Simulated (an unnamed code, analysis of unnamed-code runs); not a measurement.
# Ba2ZnF6 (I4/mmm), nudged elastic band: V_F hop (2.9 Å) (q = 0), part 2 of 4

How high is the barrier when F changes place in Ba2ZnF6 (I4/mmm)? The case: V_F hop (2.9 Å), charge 0, in a cell of 54 host atoms with 1 F taken out.

unnamed code; plane-wave PAW DFT, PBEsol; nudged elastic band between two relaxed defect structures.

So far: The structure; Relaxation of the start point, charge 0.

### 2. Relaxation of the start point, charge 0 (continued)

Level of this step: plane-wave PAW DFT, PBEsol; relaxation of all atoms of a defect supercell (unnamed code).

Relaxation path:

```tsv
step	energy less that of the first step (eV)	largest force component (eV/Å)
1	0.0000	0.6476
2	0.2210	0.7237
3	-0.1844	0.1728
4	-0.2012	0.0768
5	-0.2113	0.0526
6	-0.2349	0.1371
7	-0.2643	0.1988
8	-0.3564	0.0972
9	-0.3672	0.0711
10	-0.3686	0.0636
11	-0.3707	0.0288
12	-0.3715	0.0075
```

Relaxation step 2 was tried and not accepted.

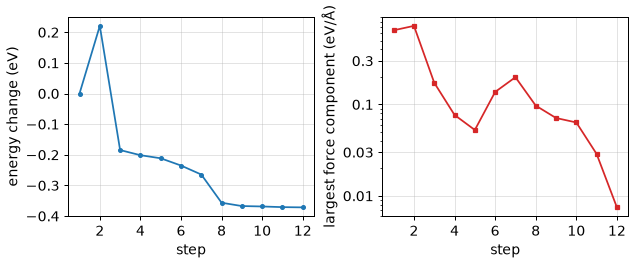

Energy and largest force along the relaxation.

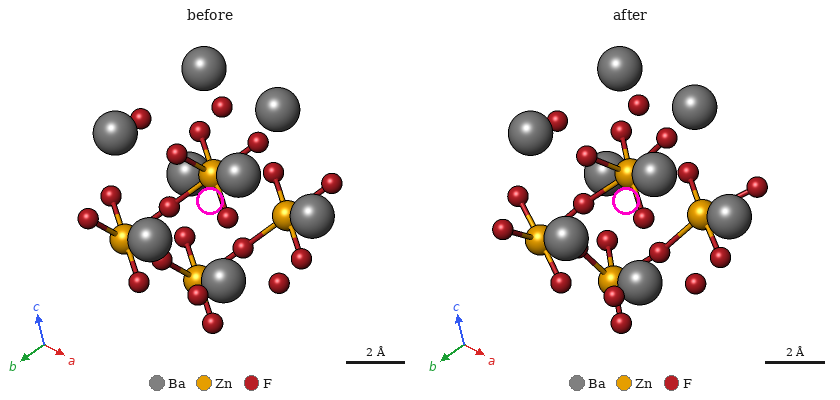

Before and after: the atoms that start within 5 Å of the centre. F9, which moves most, is ringed if it is among them. A ring with no atom in it marks the middle of the ideal hop.

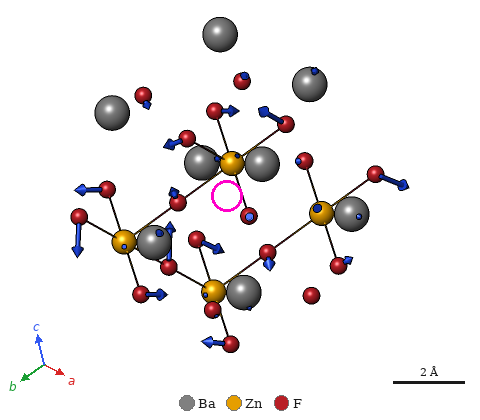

Displacements in the relaxation from the typed sites near the centre, exaggerated, the mean shift taken out; the longest in the cell stands for 0.48 Å. A ring marks the middle of the ideal hop wherever no atom is near it.

The atoms that moved most (Å, from the sites as typed, ahead of the random displacement, the mean shift of all atoms taken out):

```tsv
atom	dx	dy	dz	length
F9	-0.483	0.004	0.012	0.483
F36	0.481	0.006	-0.009	0.481
F53	-0.158	-0.002	0.435	0.463
F42	-0.041	-0.451	0.011	0.453
F15	-0.019	0.438	-0.022	0.439
F6	0.026	-0.413	-0.092	0.424
F27	0.148	0.000	-0.374	0.402
F33	0.018	0.365	0.092	0.377
```

Neighbours of F24 at the end:

```tsv
atom	distance (Å)
Zn21	2.072
Zn12	2.087
F18	2.748
F53	2.807
F22	2.808
F13	2.822
F23	2.837
F14	2.875
```

Read from the output:

| Quantity | Value |
| --- | --- |
| free energy | -118130.4429 eV |
| total moment | 1 μB |
| integral of the absolute spin density | 1.038 μB |
| spin contamination | 0.001541 |
| r.m.s. move of the farther half of the atoms | 0.1974 Å |
| largest move from the ideal geometry of this structure, a common shift of the far atoms taken out | 0.4850 Å |

The relaxation gained 0.372 eV and ended with a largest force component of 0.0075 eV/Å.

### 3. Relaxation of the end point, charge 0

The end point is relaxed in the same cell and settings, so that the two energies compare. Atoms more than 3.2 Å from the middle of the hop start where the first relaxation left them, the nearer ones on or close to their ideal places, with small random displacements.

The input, q0_M1.end/input.yaml:

```yaml
crystal:
  lattice:
    - [0.0, -8.21403502, 0.0]
    - [12.32105253, 0.0, 0.0]
    - [-2.05350875, 2.05350875, 7.92981408]
  atoms:
    - { symbol: Ba, position: [0.42242598, 0.27911582, 0.69281119] }
    - { symbol: Ba, position: [0.07120686, 0.05147096, 0.30605973] }
[... 7 atom lines left out ...]
    - { symbol: Ba, position: [0.4244274, 0.61628494, 0.69770961] }
[... 1 atom line left out ...]
    - { symbol: Zn, position: [0.25, 0.5, 0.0] }
    - { symbol: F, position: [0.31114189, 0.54076126, 0.24456755] }
    - { symbol: F, position: [0.18885811, 0.45923874, 0.75543245] }
    - { symbol: F, position: [0.19738586, 0.33110424, -0.00224901] }
[... 2 atom lines left out ...]
    - { symbol: F, position: [0.00317181, 0.52059963, 0.00957136] }
[... 2 atom lines left out ...]
    - { symbol: Zn, position: [0.25557687, 0.83514017, 0.0016424] }
[... 2 atom lines left out ...]
    - { symbol: F, position: [0.5, 0.5, 0.0] }
[... 14 atom lines left out ...]
    - { symbol: Zn, position: [0.73751698, 0.49618722, -0.00233957] }
[... 6 atom lines left out ...]
    - { symbol: Ba, position: [0.5755726, 0.7170484, 0.30229039] }
[... 3 atom lines left out ...]
    - { symbol: F, position: [0.74212027, 0.66369969, -0.02331574] }
[... 2 atom lines left out ...]
    - { symbol: F, position: [0.5153573, 0.82943524, 0.05536587] }
basis:
  ecutwfc: 420
  xc_grid: 2
hamiltonian:
  xc: pbesol
kpoints:
  mp_grid: { grid: [1, 1, 1], shift: [0.25, 0.25, 0.25] }
magnetization:
  spin_polarized: true
  initial_magnetization: 1
  spin_locking: { lock_magnetization: hard }
scf:
  occupations: { method: fixed }
  max_iter: 120
output:
  forces: true
relax:
  f_tol: 0.02
  max_steps: 70
  random_displacement: { amplitude: 0.01, seed: 2529 }
```

On the command line:

```bash
> dft run input.yaml --threads 4 --pin off --max-ram 14131MiB --backend cpu --events-out ev --progress --plain --runs-dir out
```

Numbers of over 12 decimals in the logs are rounded to 6 here.

Output:

```text
[...]
Crystal: 53 atoms, lattice volume = 802.541 Å³
Basis set: ecut = 420 eV, 15695 PW (Γ), exchange–correlation on 120×180×120 points (8 copies of the dense FFT grid, shifted against one another)
Bands: 272, of which v1, the nominal top of the filled ones, is band 219 counted from 1 (218 counted from 0)
Symmetry: 1 space group operations
k-points: 1
[...]
Starting moments: Σ|m| = 1 μB on 53 of 53 sites
[...]
SCF iter   1: F=—  HF=-118191.361627 eV  |F-HF|=—  |Δ(HF+E_count)|=         —  Δρ=8.82e-2 (↑8.82e-2 ↓8.82e-2)  dr2=2.14e2  dr2_m=6.05e-2  M=1.000 μB ∫|m|=1.068 μB  β_m=0.30  ethr=3.10e-3  ⟨swp⟩=7.0  Hψ=2050  notcnv=0  defer=102
[...]
F+E_penalty+E_count = -118130.48630597 eV   max|allowed force component| = 1.703e-2 eV/Å
  atoms:
    - { symbol: Ba, position: [0.423798, 0.283251, 0.696179] }
    - { symbol: Ba, position: [0.073925, 0.050101, 0.306458] }
    [... 7 atoms left out ...]
    - { symbol: Ba, position: [0.429555, 0.614112, 0.689663] }
    [... 1 atom left out ...]
    - { symbol: Zn, position: [0.254141, 0.510270, 0.002233] }
    - { symbol: F, position: [0.322466, 0.541382, 0.244902] }
    - { symbol: F, position: [0.190124, 0.461392, 0.758641] }
    [... 3 atoms left out ...]
    - { symbol: F, position: [0.003018, 0.538567, 0.007606] }
    [... 5 atoms left out ...]
    - { symbol: F, position: [0.503682, 0.464552, -0.004715] }
    [... 14 atoms left out ...]
    - { symbol: Zn, position: [0.753464, 0.499028, -0.000947] }
    [... 6 atoms left out ...]
    - { symbol: Ba, position: [0.587610, 0.716636, 0.307197] }
    [... 3 atoms left out ...]
    - { symbol: F, position: [0.710895, 0.662166, -0.015485] }
    [... 2 atoms left out ...]
    - { symbol: F, position: [0.514812, 0.838010, 0.064515] }
[key lines of the parts left out:]
SCF converged after 8 iterations
Magnetization: 1.0000 μB (219.0000 up, 218.0000 down)
Free energy (F): -118130.486306 eV
Fermi energy:    8.777243 (↑ 8.777243, ↓ 5.441446) eV
```

Wall time 1.9 min (4 threads of Arm Neoverse V2, shared host); peak memory 2.2 GiB; 7.5 min of CPU time.

Step by step:

```tsv
step	energy less that of the first step (eV)	largest force component (eV/Å)
1	0.0000	1.1336
2	0.0315	0.8193
3	-0.1907	0.6379
4	-0.2532	0.2052
5	-0.2889	0.0690
6	-0.3094	0.0510
7	-0.3129	0.0170
```

Relaxation step 2 was tried and not accepted.

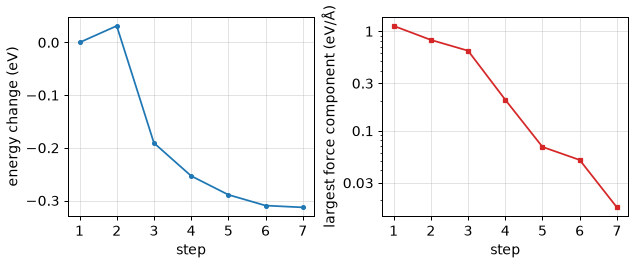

Energy and largest force along the relaxation.

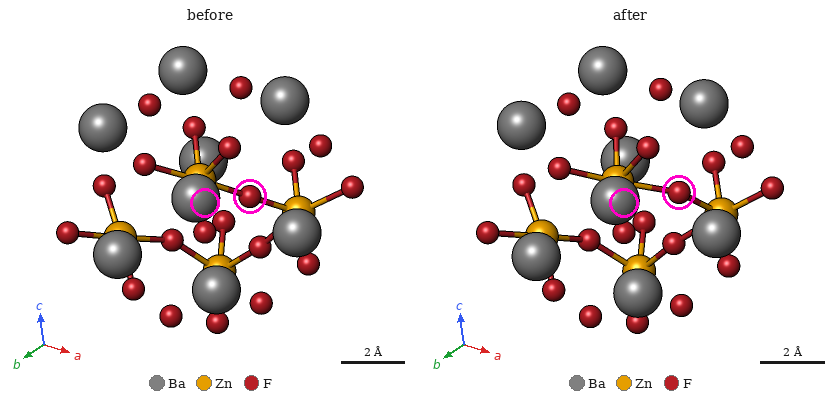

Before and after: the atoms that start within 5 Å of the centre. F24, which moves most, is ringed if it is among them. A ring with no atom in it marks the middle of the ideal hop.

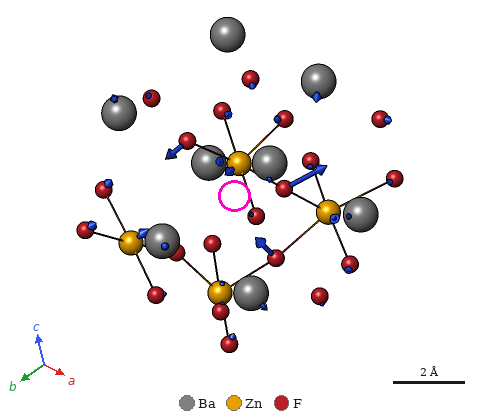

Displacements in the relaxation from the typed sites near the centre, exaggerated; the longest in the cell stands for 0.43 Å. A ring marks the middle of the ideal hop wherever no atom is near it.

The atoms that moved most (Å, from the sites as typed, ahead of the random displacement):

```tsv
atom	dx	dy	dz	length
F24	-0.427	-0.039	-0.039	0.431
F50	-0.035	0.273	0.061	0.282
F18	0.225	-0.002	-0.017	0.226
Zn21	-0.153	0.016	-0.006	0.154
F6	-0.036	0.130	-0.013	0.136
Zn39	0.032	-0.127	0.010	0.132
Zn12	0.122	-0.029	0.016	0.126
F27	-0.110	0.038	-0.036	0.122
```

Neighbours of F24 at the end:

```tsv
atom	distance (Å)
Zn39	2.086
Zn12	2.136
F40	2.838
F41	2.841
F14	2.844
F13	2.848
Ba1	2.872
Ba38	2.915
F15	2.972
```

Numbers from this step:

| Item | Value |
| --- | --- |
| free energy | -118130.4863 eV |
| total moment | 1 μB |
| integral of the absolute spin density | 1.040 μB |
| spin contamination | 0.001558 |
| r.m.s. move of the farther half of the atoms | 0.1789 Å |
| largest move from the ideal geometry of this structure, a common shift of the far atoms taken out | 0.5271 Å |

The relaxation gained 0.313 eV and ended with a largest force component of 0.017 eV/Å. The end lies 0.043 eV below the start.

(Continued in part 3 of 4.)

[Logs are printed without paths, hosts, clocks, repeated set-up lines and the standing remarks that a program may print on its own settings, such as how far it seeks lower states.]

[Hosts, paths, dates, database ids (printed as entryN), source tags and the programs' standing remarks are cut or masked in the printed files.]
